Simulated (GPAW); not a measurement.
# Energy-loss spectra of TiO2 (Rutile) at finite momentum

What would EELS show for TiO2 (Rutile) at finite q?

Program: GPAW 26.7.0. Level of theory: DFT, LDA, plane-wave PAW (GPAW data sets), scalar-relativistic, RPA, finite momentum transfer. Results are calculated unless marked as measured.

## 1. Starting point

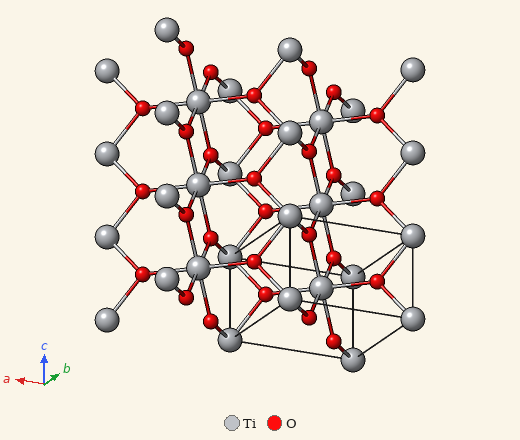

The cell as given, from a free direction (titanium light grey, oxygen red). 2×1×3 cells are drawn. Some periodic images of atoms are drawn too.

Structure file:

```
Ti O
1.0
     4.59220    0.00000    0.00000
     0.00000    4.59220    0.00000
     0.00000    0.00000    2.95740
Ti O
2 4
Direct
  0.50000 0.50000 0.50000
  0.00000 0.00000 0.00000
  0.80496 0.19504 0.50000
  0.69504 0.69504 0.00000
  0.19504 0.80496 0.50000
  0.30496 0.30496 0.00000
```

## 2. Bands for the response

The response needs many more empty bands than the density does.

This step: DFT, LDA, plane-wave PAW (GPAW data sets), scalar-relativistic, bands at fixed density (GPAW 26.7.0).

nscf.py reads:

```python
from ase.dft.bandgap import bandgap
from gpaw import GPAW, FermiDirac

calc = GPAW('gs.gpw').fixed_density(kpts={'size': (7, 7, 10), 'gamma': True}, nbands=76, convergence={'bands': 70},
                                    occupations=FermiDirac(0.001), txt='nscf.txt')
print('gap (eV)', bandgap(calc, output=None)[0])
print('direct gap (eV)', bandgap(calc, direct=True, output=None)[0])
print('top band over the Fermi level (eV)', min(calc.get_eigenvalues(kpt=k)[69] for k in range(len(calc.get_ibz_k_points()))) - calc.get_fermi_level())
calc.write('full.gpw', mode='all')
```

Command:

```console
> OMP_NUM_THREADS=1 python nscf.py
```

Numbers of over 12 decimals in the logs are rounded to 6 here.

Output:

```text
Diagonalizing LCAO Hamiltonian
Converting LCAO to pw mode
convergence criteria:
- Maximum integral of absolute [eigenst]ate change: 4e-08 eV^2 / valence electron
maximum number of iterations: 150

SCF iterations
|iter     |      energy | eigst |  dens |
|iter:   1||             | +3.30 |       |
|iter:   2||             | +2.02 |       |
|iter:   3||             | +1.03 |       |
[...]
|iter:  18||             | -6.76 |       |
|iter:  19||             | -7.16 |       |
|iter:  20||             | -7.56c|       |
SCF steps: 20
  __  _  _
 | _ |_)|_||  |
 |__||  | ||/\| - 26.7.0

Versions:
  Python: 3.12.14
  ASE:    3.29.0
  Numpy:  2.5.5
  Scipy:  1.18.1
  Libxc:  7.0.0

Input parameters:
  mode=PW(ecut=500.0),
  convergence={'bands': 70},
  gpts=array([24, 24, 16]),
  kpts=MonkhorstPack(size=(7, 7, 10), gamma=True),
  maxiter=150,
  nbands=76,
  occupations=Occupations(name='fermi-dirac', width=0.001, fixmagmom=False),
  parallel={},
  xc=XC(name='LDA')

--- standard output ---
gap (eV) 1.800687
direct gap (eV) 1.800687
top band over the Fermi level (eV) 37.333922
```

Wall time 6.2 min (1 thread of Arm Neoverse V1, shared host); peak memory 0.39 GiB.

Numbers from this step:

```
gap on the k-mesh      : 1.801 eV
direct gap on the mesh : 1.801 eV
```

## 3. Loss at finite momentum

At finite momentum transfer the loss function −Im 1/ε shows plasmons and single-particle transitions.

This step: DFT, LDA, plane-wave PAW (GPAW data sets), scalar-relativistic, RPA, finite momentum transfer (GPAW 26.7.0).

eels.py reads:

```python
import numpy as np
from gpaw.response.df import DielectricFunction

df = DielectricFunction('full.gpw', frequencies={'type': 'nonlinear', 'domega0': 0.03, 'omega2': 8},
                        ecut=50,
                        eta=0.15,
                        nbands=70,
                        txt='df.txt')
for i, q_c in enumerate([[0.1428571429, 0.0000000000, 0.0000000000], [0.2857142857, 0.0000000000, 0.0000000000], [0.4285714286, 0.0000000000, 0.0000000000]]):
    df.get_eels_spectrum(xc='RPA', q_c=np.array(q_c), filename=f'eels_{i}.csv')
```

Command:

```console
> OMP_NUM_THREADS=1 python eels.py
```

Output:

```text
Using integrator: PointIntegrator
NonLinearFrequencyDescriptor(from 0.000 to 97.120 eV, 538 points)
Nonperiodic BCs:  [False False False]
Using integrator: PointIntegrator
NonLinearFrequencyDescriptor(from 0.000 to 97.120 eV, 538 points)
Nonperiodic BCs:  [False False False]

Calculating chi0 body with:
    Ground state adapter containing:
    Number of spins: 1
    Number of kpoints: 490
    Number of irreducible kpoints: 96
    Number of completely occupied states: 24
    Number of partially occupied states: 24

    Linear response parametrization:
    q_c: [0.1428571429, 0.0, 0.0]
    Number of frequency points: 538
    Planewave cutoff: 50.0
    Number of bands: 70
    Number of planewaves: 51
    Broadening (eta): 0.15

Integrating chi0 body.

Symmetries of q_c:
    Direct symmetries (Uq -> q): 2
    Indirect symmetries (TUq -> q): 0
In total 2 allowed symmetries.

294 groups of equivalent kpoints. 40.0% reduction.

Integral kind: spectral function
```

Run time: 2.7 min. Hardware: 1 thread; peak memory 0.32 GiB.

Read-outs, printed or worked out from the files:

```
centre of weight of the strongest loss peak in the window : 27.21 eV
```

The loss function −Im 1/ε(q,E) has structure finer than the step of the table below, so its rows give means over 2 eV, whole bins alone (the curve runs from 0 to 36 eV). Peaks (eV: height): q = 0.20 Å⁻¹ 11.0: 0.730, 13.8: 0.842, 27.5: 1.03; q = 0.39 Å⁻¹ 11.2: 0.685, 13.8: 0.795, 26.1: 0.963; q = 0.59 Å⁻¹ 14.2: 0.825, 23.6: 0.859, 26.3: 0.899.

The momentum lies along (1.00, 0.00, 0.00). Table of loss function −Im 1/ε(q,E) by energy loss; means over each step:

```
energy loss (eV)  q = 0.20 Å⁻¹  q = 0.39 Å⁻¹  q = 0.59 Å⁻¹
               2        0.0101       0.00808       0.00637
               4        0.0928        0.0835        0.0698
               6         0.186         0.174         0.157
               8         0.194         0.187         0.170
              10         0.528         0.471         0.405
              12         0.601         0.600         0.585
              14         0.673         0.667         0.644
              16         0.512         0.485         0.464
              18         0.432         0.458         0.445
              20         0.461         0.477         0.483
              22         0.667         0.650         0.620
              24         0.821         0.804         0.771
              26         0.921         0.889         0.807
              28         0.971         0.912         0.832
              30         0.900         0.864         0.824
              32         0.678         0.720         0.747
              34         0.516         0.538         0.557
```

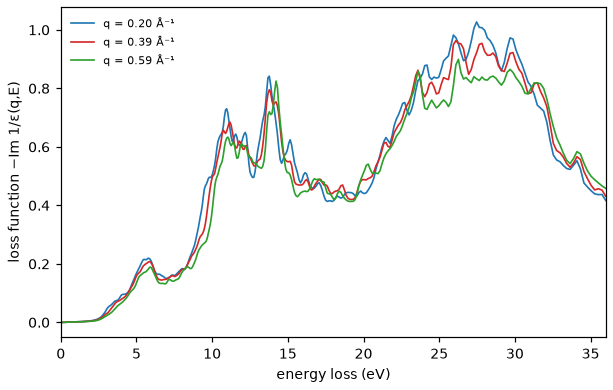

Loss function −Im 1/ε(q,E) against energy loss.

## 4. Summary of results

```
centre of weight of the strongest loss peak in the window (loss at finite momentum, q = 0.20 per Å) : 27.2 eV
```

At q = 0.20 Å⁻¹ the loss function has distinct maxima near 13.7 eV, 26.0 eV, 27.5 eV and 29.8 eV. Heights and fine structure depend on the k-mesh and the broadening typed. The window ends at 36 eV, and stronger loss can lie above it. Excitons are missing, and the LDA gap sets the onset of loss too low as a rule.

[Machine, clock and banner lines and Python warnings are left out of the logs.]

[Logs are printed without paths, hosts, clocks, repeated set-up lines and the standing remarks that a program may print on its own settings, such as how far it seeks lower states.]

[Hosts, paths, dates, database ids (printed as entryN), source tags and the programs' standing remarks are cut or masked in the printed files.]
